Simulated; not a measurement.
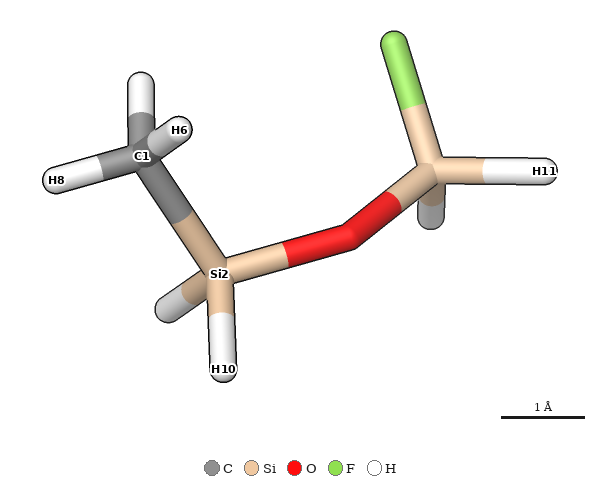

*The input geometry (stick view, seen at a tilt; atoms are numbered from 1 in the order of the input).*

Bond lengths as drawn: C–H 1.09 Å, C–Si 1.86 Å, F–Si 1.60 Å, H–Si 1.48 to 1.49 Å and O–Si 1.61 to 1.65 Å.

# Run report: CH₇FOSi₂, molecular dynamics

System: CH₇FOSi₂.
Method: RKS r2SCAN-d3bjatm/6-31G*.

The geometry comes from this level: PBE0-D4/def2-TZVP. Figures and captions count atoms from 1; the log counts them from 0 in places.

### The input
```yaml
crystal:
  periodic: [false, false, false]
  atoms:
    - {symbol: C, position_ang: [-1.893336, 0.260856, -0.261580]}
    - {symbol: Si, position_ang: [-0.468501, -0.867333, -0.639956]}
    - {symbol: O, position_ang: [0.776635, -0.585749, 0.402132]}
    - {symbol: Si, position_ang: [2.009315, 0.377348, 0.798577]}
    - {symbol: F, position_ang: [1.475581, 1.867794, 1.009117]}
    - {symbol: H, position_ang: [-2.255368, 0.104283, 0.757126]}
    - {symbol: H, position_ang: [-1.597004, 1.307666, -0.362296]}
    - {symbol: H, position_ang: [-2.721445, 0.072518, -0.950363]}
    - {symbol: H, position_ang: [0.015653, -0.652057, -2.031157]}
    - {symbol: H, position_ang: [-0.852737, -2.291984, -0.477026]}
    - {symbol: H, position_ang: [2.580035, -0.078734, 2.081869]}
    - {symbol: H, position_ang: [3.008172, 0.430290, -0.292343]}
basis:
  gaussian: {orbitals: "6-31G*"}
hamiltonian: {xc: {name: r2SCAN}, dispersion: d3bjatm}
md: {timestep: 1 fs, n_steps: 20, ensemble: nvt_langevin, temperature: 1000, initial_velocities: maxwell_boltzmann, friction: 0.01, seed: 25}
```

Launched with:
```bash
dft run in.yaml --threads 4 --pin off --events-out ev --progress --plain --max-ram 10444MiB
```

### What the program printed
```
Functional definition: r2SCAN
  name "r2SCAN"
  cite "Furness, Kaplan, Ning, Perdew & Sun, J. Phys. Chem. Lett. 11, 8208 (2020) doi:10.1021/acs.jpclett.0c02405"
  cite "Furness, Kaplan, Ning, Perdew & Sun, J. Phys. Chem. Lett. 11, 9248 (2020) doi:10.1021/acs.jpclett.0c03077"
  parent r2scan
  parameter k0 = 0.174
  parameter k1 = 0.065
  parameter a1 = 4.9479
  exchange = r2scan_x(k0 = k0, k1 = k1, a1 = a1)
  correlation = r2scan_c
1154 factors; their error is unknown
mean field evaluation 1: about -21660.0218 eV, gradient 7.0e1 eV
mean field evaluation 2: about -21643.0099 eV, gradient 1.1e2 eV
mean field evaluation 4: about -21668.9274 eV, gradient 6.0e0 eV
mean field evaluation 8: about -21668.9092 eV, gradient 2.1e-1 eV
mean field evaluation 16: about -21668.9093 eV, gradient 1.5e-5 eV
mean field -21668.90927535 eV, -796.3177281550 hartree, gradient 1.5e-5 eV, S^2 0.000000; 0 other end points of the search recorded, 0 dependent functions left out
the calculation of the forces begins
reference -21668.90928706 eV, -796.3177285852 hartree; 29, 29 occupied and 68, 68 virtual orbitals, 1154 factors
md step     0: t =     0.00 fs  T =   916.7 K  F+E_penalty+E_count = -21668.98048318 eV  E_kin = 1.421860 eV  (26 SCF iters)
these checks for a lower state are left out or cut short: starts, cluster_reference, orbital_swaps, neighbouring_geometries, increment
1154 factors; their error is unknown
mean field -21668.83810462 eV, -796.3151126788 hartree, gradient 1.7e-5 eV, S^2 0.000000; 0 other end points of the search recorded, 0 dependent functions left out
[... from here on the field's lines of each further geometry are left out, up to the last ...]
md step     1: t =     1.00 fs  T =   839.4 K  F+E_penalty+E_count = -21668.90912168 eV  E_kin = 1.301981 eV  (29 SCF iters, 3 dispersion substeps)
md step     2: t =     2.00 fs  T =   736.0 K  F+E_penalty+E_count = -21668.72282173 eV  E_kin = 1.141568 eV  (29 SCF iters, 3 dispersion substeps)
md step     3: t =     3.00 fs  T =   700.6 K  F+E_penalty+E_count = -21668.53612864 eV  E_kin = 1.086702 eV  (29 SCF iters, 3 dispersion substeps)
md step     4: t =     4.00 fs  T =   659.9 K  F+E_penalty+E_count = -21668.40362841 eV  E_kin = 1.023616 eV  (30 SCF iters, 3 dispersion substeps)
md step     5: t =     5.00 fs  T =   621.0 K  F+E_penalty+E_count = -21668.34263139 eV  E_kin = 0.963235 eV  (30 SCF iters, 3 dispersion substeps)
md step     6: t =     6.00 fs  T =   609.8 K  F+E_penalty+E_count = -21668.35841393 eV  E_kin = 0.945900 eV  (29 SCF iters, 3 dispersion substeps)
md step     7: t =     7.00 fs  T =   648.2 K  F+E_penalty+E_count = -21668.39367939 eV  E_kin = 1.005406 eV  (30 SCF iters, 3 dispersion substeps)
md step     8: t =     8.00 fs  T =   635.8 K  F+E_penalty+E_count = -21668.40278139 eV  E_kin = 0.986187 eV  (30 SCF iters, 3 dispersion substeps)
md step     9: t =     9.00 fs  T =   598.6 K  F+E_penalty+E_count = -21668.39435227 eV  E_kin = 0.928429 eV  (30 SCF iters, 3 dispersion substeps)
md step    10: t =    10.00 fs  T =   578.1 K  F+E_penalty+E_count = -21668.34670663 eV  E_kin = 0.896626 eV  (30 SCF iters, 3 dispersion substeps)
md step    11: t =    11.00 fs  T =   556.8 K  F+E_penalty+E_count = -21668.24316793 eV  E_kin = 0.863702 eV  (29 SCF iters, 3 dispersion substeps)
md step    12: t =    12.00 fs  T =   538.3 K  F+E_penalty+E_count = -21668.14427178 eV  E_kin = 0.835018 eV  (29 SCF iters, 3 dispersion substeps)
md step    13: t =    13.00 fs  T =   543.0 K  F+E_penalty+E_count = -21668.13349197 eV  E_kin = 0.842192 eV  (29 SCF iters, 3 dispersion substeps)
md step    14: t =    14.00 fs  T =   614.5 K  F+E_penalty+E_count = -21668.22015080 eV  E_kin = 0.953100 eV  (29 SCF iters, 3 dispersion substeps)
md step    15: t =    15.00 fs  T =   717.0 K  F+E_penalty+E_count = -21668.30729419 eV  E_kin = 1.112123 eV  (30 SCF iters, 3 dispersion substeps)
md step    16: t =    16.00 fs  T =   749.3 K  F+E_penalty+E_count = -21668.32551239 eV  E_kin = 1.162276 eV  (30 SCF iters, 3 dispersion substeps)
md step    17: t =    17.00 fs  T =   717.4 K  F+E_penalty+E_count = -21668.26166078 eV  E_kin = 1.112835 eV  (28 SCF iters, 3 dispersion substeps)
md step    18: t =    18.00 fs  T =   652.6 K  F+E_penalty+E_count = -21668.15047413 eV  E_kin = 1.012234 eV  (29 SCF iters, 3 dispersion substeps)
md step    19: t =    19.00 fs  T =   649.1 K  F+E_penalty+E_count = -21668.07742107 eV  E_kin = 1.006768 eV  (30 SCF iters, 3 dispersion substeps)
the calculation of the forces begins
reference -21668.01423174 eV, -796.2848359090 hartree; 29, 29 occupied and 68, 68 virtual orbitals, 1154 factors
1154 factors; their error is unknown
mean field evaluation 192: about -21668.0142 eV, gradient 4.5e-5 eV
mean field -21668.01421992 eV, -796.2848354746 hartree, gradient 2.3e-5 eV, S^2 0.000000; 1 other end points of the search recorded, 0 dependent functions left out
the calculation of the forces begins
reference -21668.01423174 eV, -796.2848359090 hartree; 29, 29 occupied and 68, 68 virtual orbitals, 1154 factors
md step    20: t =    20.00 fs  T =   614.7 K  F+E_penalty+E_count = -21668.08317940 eV  E_kin = 0.953427 eV  (28 SCF iters, 3 dispersion substeps)
```

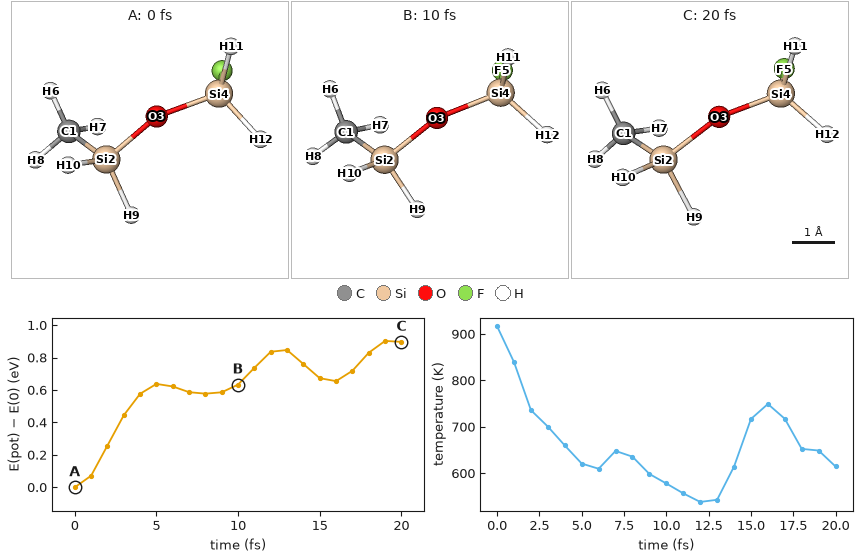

*Frames of the molecular dynamics (ball-and-stick, seen at a tilt) above the curves, on which the letters mark them.*

The trajectory kept here has 21 frames over 20 fs. The temperature starts at 917 K, ranges from 538 to 917 K and averages 630 K over the second half. The potential energy ends 0.897 eV above its first value. After an unweighted best fit of the last frame on the first, the root-mean-square displacement is 0.17 Å.

```
Total energy: -21668.08319122 eV, -796.2873701230 hartree
Atom 0 at    -2.113896     0.130674    -0.153200 Å, force     2.494781    -0.052194     2.832433 eV/Å
Atom 1 at    -0.529544    -1.013498    -0.519167 Å, force     0.352487     0.709369    -1.589462 eV/Å
Atom 2 at     0.912932    -0.656049     0.436163 Å, force    -2.218643    -0.363511    -0.991136 eV/Å
Atom 3 at     2.034487     0.501744     0.708638 Å, force     0.514893     0.866273     1.480281 eV/Å
Atom 4 at     1.413339     2.014645     0.944926 Å, force     0.183317    -1.385406    -0.180963 eV/Å
Atom 5 at    -2.472107    -0.020427     0.949410 Å, force     0.626461     0.496385    -1.831911 eV/Å
Atom 6 at    -1.686099     1.156753    -0.286917 Å, force    -0.305682    -0.444567     0.535344 eV/Å
Atom 7 at    -2.962080     0.121858    -0.780827 Å, force    -0.981222    -0.736384    -1.136264 eV/Å
Atom 8 at    -0.110848    -0.619226    -2.033989 Å, force    -0.383815    -0.474890     1.612562 eV/Å
Atom 9 at    -0.879800    -2.540493    -0.568278 Å, force     0.532982     1.218829     0.481399 eV/Å
Atom 10 at     2.795902     0.071433     1.988606 Å, force    -0.689539     0.338365    -0.804895 eV/Å
Atom 11 at     3.043396     0.693511    -0.349296 Å, force    -0.126021    -0.172268    -0.407390 eV/Å
Dipole moment:    -0.268374    -0.154824    -0.084561 e Å
```

### Trajectory as extended XYZ (Å, eV, eV/Å), 8 of the 21 frames kept, from step=0 to step=20
```
12
Properties=species:S:1:pos:R:3:forces:R:3 step=0 time_fs=0.0 energy=-21668.98048 temperature=916.7
C    -1.8933    0.2609   -0.2616   -0.0109  -0.0296  -0.0356
Si   -0.4685   -0.8673   -0.6400   -0.1323  -0.1622  -0.2540
O     0.7766   -0.5857    0.4021   -0.0514  -0.3135   0.1924
Si    2.0093    0.3773    0.7986    0.4547   0.0937   0.1005
F     1.4756    1.8678    1.0091   -0.1610   0.4471   0.0627
H    -2.2554    0.1043    0.7571   -0.0601   0.0056   0.1230
H    -1.5970    1.3077   -0.3623    0.0116   0.1407   0.0027
H    -2.7214    0.0725   -0.9504   -0.1311   0.0097  -0.0693
H     0.0157   -0.6521   -2.0312   -0.0136   0.0012  -0.0845
H    -0.8527   -2.2920   -0.4770   -0.0364  -0.0536  -0.0188
H     2.5800   -0.0787    2.0819    0.0541  -0.0779   0.0403
H     3.0082    0.4303   -0.2923    0.0764  -0.0612  -0.0593
12
Properties=species:S:1:pos:R:3:forces:R:3 step=3 time_fs=3.0 energy=-21668.53613 temperature=700.6
C    -1.9158    0.2617   -0.2443   -0.9854  -1.0450  -1.3288
Si   -0.4693   -0.8932   -0.6213    0.0641  -0.9845  -1.7904
O     0.7916   -0.6007    0.3956    0.3856   0.3199   0.4221
Si    2.0230    0.4108    0.7887    0.4155  -1.5164   0.6380
F     1.4654    1.8819    0.9891   -0.3047   0.6727   0.3820
H    -2.3182    0.1088    0.7351    0.1796  -0.0678   1.2214
H    -1.5492    1.2810   -0.3302   -0.3031   0.3965  -0.1716
H    -2.8672    0.0504   -0.8564    1.5798   0.5632   0.1597
H     0.1423   -0.6623   -2.1225   -0.9352  -0.2445   1.6194
H    -0.8331   -2.4154   -0.4620    0.2106   1.2895  -0.1550
H     2.6436   -0.2147    2.0605   -0.4483   0.7221  -0.7616
H     3.0226    0.5293   -0.2830    0.1416  -0.1057  -0.2351
12
Properties=species:S:1:pos:R:3:forces:R:3 step=6 time_fs=6.0 energy=-21668.35841 temperature=609.8
C    -1.9542    0.2576   -0.2348    0.0083  -1.0661   1.2380
Si   -0.4763   -0.9190   -0.6075    0.3021  -0.9759  -1.5793
O     0.8128   -0.6235    0.3899    0.4399   0.8355   0.5234
Si    2.0358    0.4395    0.7785    0.1215  -2.3380  -0.1765
F     1.4570    1.8982    0.9704   -0.4191   0.7659   0.5916
H    -2.3558    0.1065    0.8103    0.9616   0.1287  -0.4865
H    -1.5200    1.2678   -0.2874   -0.6496   0.0411  -0.2437
H    -2.9010    0.0685   -0.7711    0.6643   0.4521  -0.7144
H     0.2105   -0.7122   -2.0630   -1.1634  -0.1031   1.3263
H    -0.7911   -2.4705   -0.4956    0.0882   1.4832  -0.0114
H     2.6659   -0.2903    1.9661   -0.3308   0.9248  -0.3301
H     3.0448    0.6149   -0.2914   -0.0230  -0.1483  -0.1374
12
Properties=species:S:1:pos:R:3:forces:R:3 step=9 time_fs=9.0 energy=-21668.39435 temperature=598.6
C    -1.9975    0.2420   -0.2181    2.2036  -0.7017   2.4057
Si   -0.4858   -0.9426   -0.5938    0.0435   0.0833   0.0016
O     0.8349   -0.6428    0.3881    0.3187   1.1097   0.6348
Si    2.0450    0.4623    0.7703   -0.6474  -1.8920  -1.5324
F     1.4469    1.9213    0.9596   -0.3578   0.4698   0.6278
H    -2.3246    0.1371    0.8674    0.5311  -0.1009  -1.0106
H    -1.5536    1.2444   -0.2674   -0.4012   0.1533  -0.3339
H    -2.8814    0.1127   -0.7744   -1.0360  -0.0346  -1.2622
H     0.1931   -0.7589   -1.8912   -0.5086   0.2977  -0.6679
H    -0.7595   -2.4253   -0.5658   -0.2262   0.3889   0.3205
H     2.6690   -0.2731    1.8542    0.2573   0.3710   0.9307
H     3.0708    0.6712   -0.2903   -0.1769  -0.1445  -0.1143
12
Properties=species:S:1:pos:R:3:forces:R:3 step=11 time_fs=11.0 energy=-21668.24317 temperature=556.8
C    -2.0219    0.2249   -0.2018    1.5733  -0.6664  -0.1331
Si   -0.4947   -0.9575   -0.5838   -0.2848   1.2375   1.5434
O     0.8515   -0.6485    0.3924   -0.0582   1.0320   0.4807
Si    2.0470    0.4757    0.7633   -0.8146  -1.4338  -2.1025
F     1.4392    1.9377    0.9556   -0.2694   0.2235   0.5889
H    -2.2850    0.1562    0.8463   -0.3390  -0.3928   0.4384
H    -1.6033    1.2268   -0.2700   -0.0022   0.4267  -0.3775
H    -2.9150    0.1413   -0.8299    0.1788  -0.1531  -0.0372
H     0.1495   -0.7738   -1.8072    0.2879   0.6093  -2.3339
H    -0.7573   -2.3781   -0.5951   -0.4483  -0.8328   0.4855
H     2.6791   -0.2457    1.8148    0.5318   0.0895   1.4507
H     3.0860    0.6924   -0.3007   -0.3554  -0.1396  -0.0033
12
Properties=species:S:1:pos:R:3:forces:R:3 step=14 time_fs=14.0 energy=-21668.22015 temperature=614.5
C    -2.0562    0.1978   -0.1756    1.2166   0.0306  -2.7622
Si   -0.5118   -0.9791   -0.5654    0.6194   2.2909   0.6509
O     0.8777   -0.6537    0.4057   -0.8534   0.6664  -0.0956
Si    2.0475    0.4934    0.7471   -0.3363  -1.3148  -0.9825
F     1.4287    1.9633    0.9516   -0.1117  -0.2054   0.3835
H    -2.2720    0.1202    0.8477   -1.0394  -0.3670   1.5873
H    -1.6687    1.2209   -0.2881    0.1957   0.0224  -0.0341
H    -2.9459    0.1836   -0.9058    1.1510  -0.5791   1.3014
H     0.0905   -0.7522   -1.8552   -0.0969   0.4181  -1.1908
H    -0.7879   -2.3742   -0.6130   -0.4083  -1.3232   0.5647
H     2.7196   -0.1796    1.8653    0.0599   0.4725   0.6185
H     3.0922    0.6968   -0.3121   -0.3967  -0.1113  -0.0411
12
Properties=species:S:1:pos:R:3:forces:R:3 step=17 time_fs=17.0 energy=-21668.26166 temperature=717.4
C    -2.0883    0.1623   -0.1636    1.9134   0.0031   0.8174
Si   -0.5240   -1.0006   -0.5437    0.9699   1.4331  -1.3357
O     0.8970   -0.6549    0.4211   -1.5480   0.1998  -0.6265
Si    2.0442    0.5028    0.7272    0.2629  -0.6893   0.8580
F     1.4204    1.9913    0.9476    0.0663  -0.8248   0.1237
H    -2.3545    0.0424    0.9238   -0.2267   0.1625  -1.0562
H    -1.7083    1.1901   -0.3026    0.2880  -0.0886   0.4465
H    -2.9285    0.1968   -0.8563   -0.2769  -0.9672   0.0504
H     0.0220   -0.6897   -1.9994   -0.6846  -0.1761   1.1389
H    -0.8398   -2.4691   -0.6039    0.1432   0.3089   0.5556
H     2.7884   -0.0853    1.9597   -0.6899   0.7735  -0.6831
H     3.0731    0.7041   -0.3213   -0.2176  -0.1350  -0.2890
12
Properties=species:S:1:pos:R:3:forces:R:3 step=20 time_fs=20.0 energy=-21668.08318 temperature=614.7
C    -2.1139    0.1307   -0.1532    2.4948  -0.0522   2.8324
Si   -0.5295   -1.0135   -0.5192    0.3525   0.7094  -1.5895
O     0.9129   -0.6560    0.4362   -2.2186  -0.3635  -0.9911
Si    2.0345    0.5017    0.7086    0.5149   0.8663   1.4803
F     1.4133    2.0146    0.9449    0.1833  -1.3854  -0.1810
H    -2.4721   -0.0204    0.9494    0.6265   0.4964  -1.8319
H    -1.6861    1.1568   -0.2869   -0.3057  -0.4446   0.5353
H    -2.9621    0.1219   -0.7808   -0.9812  -0.7364  -1.1363
H    -0.1108   -0.6192   -2.0340   -0.3838  -0.4749   1.6126
H    -0.8798   -2.5405   -0.5683    0.5330   1.2188   0.4814
H     2.7959    0.0714    1.9886   -0.6895   0.3384  -0.8049
H     3.0434    0.6935   -0.3493   -0.1260  -0.1723  -0.4074
```

### Summary

- outcome: finished
- mean temperature over the second half: 630 K
- trajectory: 20 steps, 20 fs
- ensemble: nvt_langevin
- temperature in the input: 1000 K
- time step: 1 fs
- potential energy (last step): −21668.0832 eV
- mean-field energy (last step): −21668.0142 eV
- dispersion energy (last step): −0.0690 eV
- SCF solution under orbital rotations (last step): stable
- largest force (length of the vector) (last step): 3.775 eV/Å
- dipole moment (last step): 1.54 D
- hardware: 4 threads of Arm Neoverse N1, 23 GiB of memory available, shared host
- wall time: 73 s (CPU time 4.6 min)
- peak memory: 0.17 GiB

### Remarks

So short a trajectory is not equilibrated. The logged temperature at the start can lie below the typed one, since it is counted over all degrees of freedom. The temperature stays far from the 1000 K of the thermostat over the second half: the run isn't equilibrated.
